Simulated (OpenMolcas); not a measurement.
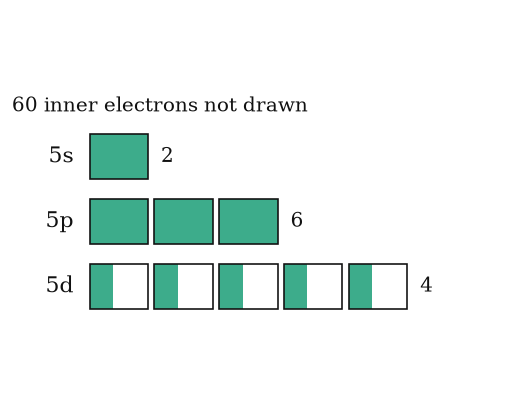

Figure 1. The outer shells of the leading configuration of the lowest level: a box for each of the 2l + 1 orbitals, shaded by the share of the shell that is filled, with the electron count at the right.

# Run report: Pt⁶⁺, multiconfigurational calculation

System: Pt⁶⁺.
Method: state-averaged SS-CASPT2, IPEA shift 0.4, imaginary shift 0.4 hartree, closed shells 4f 5s 5p correlated, active space 4 electrons in the shell 5d, basis ANO-RCC-VTZP, DKH3 scalar Hamiltonian, spin-orbit coupling by RASSI with atomic mean-field integrals (OpenMolcas).

Results in brief:

- outcome: converged
- lowest level: 5d⁴ ⁵D₀
- first excited level: 5d⁴ ⁵D₁, 5,184 cm⁻¹
- energy of the lowest spin-free term: −18406.92040 hartree
- energy of the lowest spin-orbit level: −18407.00853 hartree
- CASPT2 correlation energy: −0.4410 hartree
- largest spread among components of a term: 118.1 cm⁻¹
- lowest reference weight: 0.947
- hardware: 1 thread of Intel Xeon (Granite Rapids), 192 GiB of memory available, shared host
- wall time: 13 s

Remarks:

The components of ³F, which symmetry makes degenerate, are split by 118 cm⁻¹ in CASPT2, and those of 1 more by over 50 cm⁻¹. This is an artefact; the levels of such states rest on averages and are uncertain by about as much. The run is of multi-state type; this report uses its single-state energies. Limits: only configurations of the active space are included; spin-free states above about 33,000 cm⁻¹ are left out of the spin-orbit step.

Input:
```
&GATEWAY
Coord
1

Pt 0.0 0.0 0.0
Basis=ANO-RCC-VTZP
Group=XYZ
NoMove
AngMom=0.0 0.0 0.0
AMFI
&SEWARD
Relativistic=R03O02
&RASSCF
FileOrb=start.orb
Symmetry=1
Spin=5
nActEl=4 0 0
Inactive=15 19
Ras2=5 0
CIRoot=5 5 1
SDav=5
CIMx=300
Iter=120 100
PrWF=0.3
OrbListing=Nothing
MaxOrb=0
Atom
>>> COPY $Project.JobIph JOB001
&RASSCF
FileOrb=start.orb
Symmetry=1
Spin=3
nActEl=4 0 0
Inactive=15 19
Ras2=5 0
CIRoot=45 45 1
SDav=45
CIMx=300
Iter=120 100
PrWF=0.3
OrbListing=Nothing
MaxOrb=0
Atom
>>> COPY $Project.JobIph JOB002
&RASSCF
FileOrb=start.orb
Symmetry=1
Spin=1
nActEl=4 0 0
Inactive=15 19
Ras2=5 0
CIRoot=50 50 1
SDav=50
CIMx=300
Iter=120 100
PrWF=0.3
OrbListing=Nothing
MaxOrb=0
Atom
>>> COPY $Project.JobIph JOB003
&RASSI
NrOfJobIphs=3 5 35 13
1 2 3 4 5
1 2 3 4 5 6 7 8 9 10 11 12 13 14 15 16 17 18 19 20 21 22 23 24 25 26 27
28 29 30 31 32 33 34 35
1 2 3 4 5 6 7 8 9 10 11 12 13
IphNames
JOB001
JOB002
JOB003
EJob
SpinOrbit
DIPRint=1.0
SOCoupling=1000.0
Subsets=2
MEES
Property=10
'ANGMOM' 1 'ANGMOM' 2 'ANGMOM' 3 'MLTPL  1' 1 'MLTPL  1' 2 'MLTPL  1' 3
'AMFI' 1 'AMFI' 2 'AMFI' 3 'MLTPL  2' 6
SOProperty=3
'ANGMOM' 1 'ANGMOM' 2 'ANGMOM' 3
>>> COPY JOB001 $Project.JobIph
&CASPT2
Multistate=5 1 2 3 4 5
Frozen=14 9
IPEA=0.4
Imaginary=0.4
MaxIter=60
WThr=0.0 0.3 0.05
PrWF=0.5
NoMix
>>> COPY JOB002 $Project.JobIph
&CASPT2
Multistate=35 1 2 3 4 5 6 7 8 9 10 11 12 13 14 15 16 17 18 19 20 21 22
23 24 25 26 27 28 29 30 31 32 33 34 35
Frozen=14 9
IPEA=0.4
Imaginary=0.4
MaxIter=60
WThr=0.0 0.3 0.05
PrWF=0.5
NoMix
>>> COPY JOB003 $Project.JobIph
&CASPT2
Multistate=13 1 2 3 4 5 6 7 8 9 10 11 12 13
Frozen=14 9
IPEA=0.4
Imaginary=0.4
MaxIter=60
WThr=0.0 0.3 0.05
PrWF=0.5
NoMix
```

The file start.orb holds starting orbitals from an earlier step. A driver script formed the levels outside the program, from RASSI's spin-orbit matrix and the CASPT2 energies (for multi-state variants, the effective Hamiltonian), averaged over the components of each term or state. The log and the time are those of the CASPT2 step.

Launched with:
```bash
OMP_NUM_THREADS=1 MOLCAS_MEM=2252 MOLCAS_PROJECT=a pymolcas a.inp > a.log  # once for each step of the input, in one work folder
```

Log (extracts):
```
--- CASPT2 ---
Orbital specifications:
      -----------------------

      Symmetry species                           1   2
                                                ag  au
      Frozen orbitals                           14   9
      Inactive orbitals                          1  10
      Active orbitals                            5   0
      Secondary orbitals                        22  23
      Deleted orbitals                           0   0
      Number of basis functions                 42  42
Type of calculation                        MS-CASPT2
      Fock operator                              state-specific
      IPEA shift                                 0.40
      Real shift                                 0.00
      Imaginary shift                            0.40
      The input orbitals will be transformed to quasi-canonical
Reference energy:      -18406.4794308455
      E2 (Non-variational):      -0.4398856217
      Shift correction:          -0.0010838724
      E2 (Variational):          -0.4409694940
      Total energy:          -18406.9204003395
      Residual norm:              0.0000007589
      Reference weight:           0.95199
      Contributions to the CASPT2 correlation energy
      Active & Virtual Only:         -0.0310540989
      One Inactive Excited:          -0.1647549244
      Two Inactive Excited:          -0.2440765984
Reference energy:      -18406.4794308455
      E2 (Non-variational):      -0.4398584361
      Shift correction:          -0.0010833625
      E2 (Variational):          -0.4409417987
      Total energy:          -18406.9203726441
      Residual norm:              0.0000007317
      Reference weight:           0.95200
      Contributions to the CASPT2 correlation energy
      Active & Virtual Only:         -0.0310540906
      One Inactive Excited:          -0.1647272497
      Two Inactive Excited:          -0.2440770958
::    CASPT2 Root  1     Total energy: -18406.92040034
::    CASPT2 Root  2     Total energy: -18406.92037264
::    CASPT2 Root  3     Total energy: -18406.92043927
::    CASPT2 Root  4     Total energy: -18406.92040106
::    CASPT2 Root  5     Total energy: -18406.92039730
::    MS-CASPT2 Root  1     Total energy: -18406.92043953
::    MS-CASPT2 Root  2     Total energy: -18406.92041119
::    MS-CASPT2 Root  3     Total energy: -18406.92040271
::    MS-CASPT2 Root  4     Total energy: -18406.92039511
::    MS-CASPT2 Root  5     Total energy: -18406.92036208
--- CASPT2 ---
Orbital specifications:
      -----------------------

      Symmetry species                           1   2
                                                ag  au
      Frozen orbitals                           14   9
      Inactive orbitals                          1  10
      Active orbitals                            5   0
      Secondary orbitals                        22  23
      Deleted orbitals                           0   0
      Number of basis functions                 42  42
Type of calculation                        MS-CASPT2
      Fock operator                              state-specific
      IPEA shift                                 0.40
      Real shift                                 0.00
      Imaginary shift                            0.40
      The input orbitals will be transformed to quasi-canonical
Reference energy:      -18406.3847068763
      E2 (Non-variational):      -0.4469924093
      Shift correction:          -0.0011721627
      E2 (Variational):          -0.4481645719
      Total energy:          -18406.8328714483
      Residual norm:              0.0000003860
      Reference weight:           0.95025
      Contributions to the CASPT2 correlation energy
      Active & Virtual Only:         -0.0350217664
      One Inactive Excited:          -0.1704119766
      Two Inactive Excited:          -0.2415586663
Reference energy:      -18406.3847068763
      E2 (Non-variational):      -0.4471140708
      Shift correction:          -0.0011824370
      E2 (Variational):          -0.4482965078
      Total energy:          -18406.8330033841
      Residual norm:              0.0000004046
      Reference weight:           0.95018
      Contributions to the CASPT2 correlation energy
      Active & Virtual Only:         -0.0350457318
      One Inactive Excited:          -0.1704722480
      Two Inactive Excited:          -0.2415960910
::    CASPT2 Root  1     Total energy: -18406.83287145
::    CASPT2 Root  2     Total energy: -18406.83300338
::    CASPT2 Root  3     Total energy: -18406.83297392
::    CASPT2 Root  4     Total energy: -18406.83296945
::    CASPT2 Root  5     Total energy: -18406.83291850
::    CASPT2 Root  6     Total energy: -18406.83288280
::    CASPT2 Root  7     Total energy: -18406.83295650
::    CASPT2 Root  8     Total energy: -18406.83288242
::    CASPT2 Root  9     Total energy: -18406.83298053
::    CASPT2 Root 10     Total energy: -18406.83287568
::    CASPT2 Root 11     Total energy: -18406.83298506
::    CASPT2 Root 12     Total energy: -18406.82746646
::    CASPT2 Root 13     Total energy: -18406.82747809
::    CASPT2 Root 14     Total energy: -18406.82748408
::    CASPT2 Root 15     Total energy: -18406.82339538
::    CASPT2 Root 16     Total energy: -18406.82360900
::    CASPT2 Root 17     Total energy: -18406.82316793
::    CASPT2 Root 18     Total energy: -18406.82353131
::    CASPT2 Root 19     Total energy: -18406.82358278
::    CASPT2 Root 20     Total energy: -18406.82360549
::    CASPT2 Root 21     Total energy: -18406.82370594
::    CASPT2 Root 22     Total energy: -18406.81494373
::    CASPT2 Root 23     Total energy: -18406.81494447
::    CASPT2 Root 24     Total energy: -18406.81502250
::    CASPT2 Root 25     Total energy: -18406.81495729
::    CASPT2 Root 26     Total energy: -18406.81503645
::    CASPT2 Root 27     Total energy: -18406.81495424
::    CASPT2 Root 28     Total energy: -18406.81503114
::    CASPT2 Root 29     Total energy: -18406.81498958
::    CASPT2 Root 30     Total energy: -18406.81490368
--- CASPT2 ---
Orbital specifications:
      -----------------------

      Symmetry species                           1   2
                                                ag  au
      Frozen orbitals                           14   9
      Inactive orbitals                          1  10
      Active orbitals                            5   0
      Secondary orbitals                        22  23
      Deleted orbitals                           0   0
      Number of basis functions                 42  42
Type of calculation                        MS-CASPT2
      Fock operator                              state-specific
      IPEA shift                                 0.40
      Real shift                                 0.00
      Imaginary shift                            0.40
      The input orbitals will be transformed to quasi-canonical
Reference energy:      -18406.3374431997
      E2 (Non-variational):      -0.4512859778
      Shift correction:          -0.0012124498
      E2 (Variational):          -0.4524984276
      Total energy:          -18406.7899416273
      Residual norm:              0.0000003057
      Reference weight:           0.94925
      Contributions to the CASPT2 correlation energy
      Active & Virtual Only:         -0.0369182177
      One Inactive Excited:          -0.1741790888
      Two Inactive Excited:          -0.2401886713
Reference energy:      -18406.3374431997
      E2 (Non-variational):      -0.4512665077
      Shift correction:          -0.0012128449
      E2 (Variational):          -0.4524793527
      Total energy:          -18406.7899225523
      Residual norm:              0.0000002893
      Reference weight:           0.94924
      Contributions to the CASPT2 correlation energy
      Active & Virtual Only:         -0.0368563097
      One Inactive Excited:          -0.1742256628
      Two Inactive Excited:          -0.2401845353
::    CASPT2 Root  1     Total energy: -18406.78994163
::    CASPT2 Root  2     Total energy: -18406.78992255
::    CASPT2 Root  3     Total energy: -18406.78999639
::    CASPT2 Root  4     Total energy: -18406.79005015
::    CASPT2 Root  5     Total energy: -18406.78999530
::    CASPT2 Root  6     Total energy: -18406.79019583
::    CASPT2 Root  7     Total energy: -18406.78989556
::    CASPT2 Root  8     Total energy: -18406.78989696
::    CASPT2 Root  9     Total energy: -18406.78967589
::    CASPT2 Root 10     Total energy: -18406.79010109
::    CASPT2 Root 11     Total energy: -18406.78996625
::    CASPT2 Root 12     Total energy: -18406.78988456
::    CASPT2 Root 13     Total energy: -18406.78987612
::    MS-CASPT2 Root  1     Total energy: -18406.79293830
::    MS-CASPT2 Root  2     Total energy: -18406.79220316
::    MS-CASPT2 Root  3     Total energy: -18406.79169959
::    MS-CASPT2 Root  4     Total energy: -18406.79158867
::    MS-CASPT2 Root  5     Total energy: -18406.79116915
::    MS-CASPT2 Root  6     Total energy: -18406.79001334
::    MS-CASPT2 Root  7     Total energy: -18406.78991943
::    MS-CASPT2 Root  8     Total energy: -18406.78939196
::    MS-CASPT2 Root  9     Total energy: -18406.78899893
::    MS-CASPT2 Root 10     Total energy: -18406.78855400
::    MS-CASPT2 Root 11     Total energy: -18406.78824289
::    MS-CASPT2 Root 12     Total energy: -18406.78780098
::    MS-CASPT2 Root 13     Total energy: -18406.78687789
```

Spin-orbit levels, grouped by J and assigned:

```tsv
Configuration	Level	E (eV)	LS purity (%)	Landé g
5d⁴	⁵D₀	0	68	–
5d⁴	⁵D₁	0.6428	81	1.500
5d⁴	⁵D₂	1.433	93	1.483
5d⁴	⁵D₃	1.906	85	1.446
5d⁴	⁵D₄	2.312	71	1.416
```

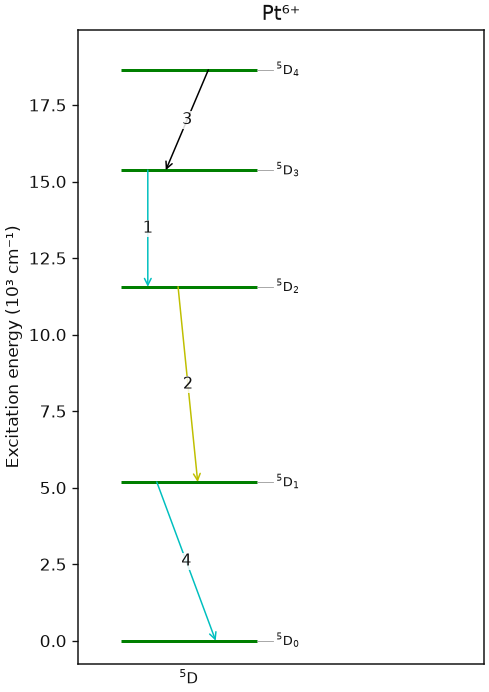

Figure 2. Levels of Pt VII (Pt⁶⁺) with 4 numbered transitions. Rates are at computed energies.

| No. | Upper | Lower | Type | λ (vacuum) | A (s⁻¹) |
| --- | --- | --- | --- | --- | --- |
| 1 | 5d⁴ ⁵D₃ | 5d⁴ ⁵D₂ | M1 | 2.62 µm | 2.2 |
| 2 | 5d⁴ ⁵D₂ | 5d⁴ ⁵D₁ | M1 | 1570 nm | 12 |
| 3 | 5d⁴ ⁵D₄ | 5d⁴ ⁵D₃ | M1 | 3.05 µm | 0.82 |
| 4 | 5d⁴ ⁵D₁ | 5d⁴ ⁵D₀ | M1 | 1930 nm | 5.9 |

Line 2 has the largest rate; it falls in the infrared region.
